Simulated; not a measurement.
# The crystal structure of As₂S₃

As₂S₃, triclinic, space group P1̄ (No. 2), a = 5.818 Å, b = 8.512 Å, c = 10.048 Å, α = 80.0°, β = 79.5° and γ = 89.8°. The picture shows the structure after relaxing cell and atoms with PBEsol.

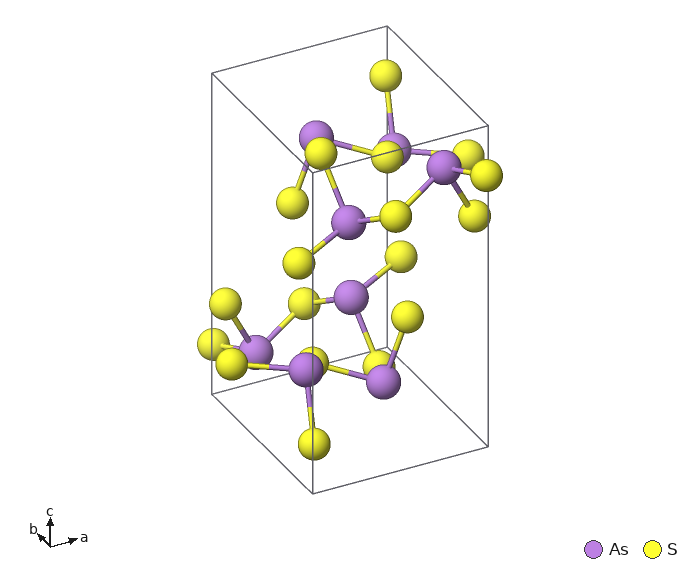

The frame is the conventional cell. Atoms beyond the cell are drawn where they complete the neighbours of those inside.

Around each As lie three S, 2.26–2.29 Å away. Each S is bound to two As. The bonds drawn link the atoms into layers; none run from one layer to the next.

With 4 formula units in a cell of 481.6 Å³ the density is 3.39 g/cm³. The structure is taken as given: this run doesn't tell whether it is the form that the compound takes at room conditions.

Cost of the run (cell relaxation, PBEsol, As2S3, 20 atoms, k-mesh 5×3×3, cutoff 420 eV): 9.5 min of wall time on 4 threads of Arm Neoverse N1, shared host.
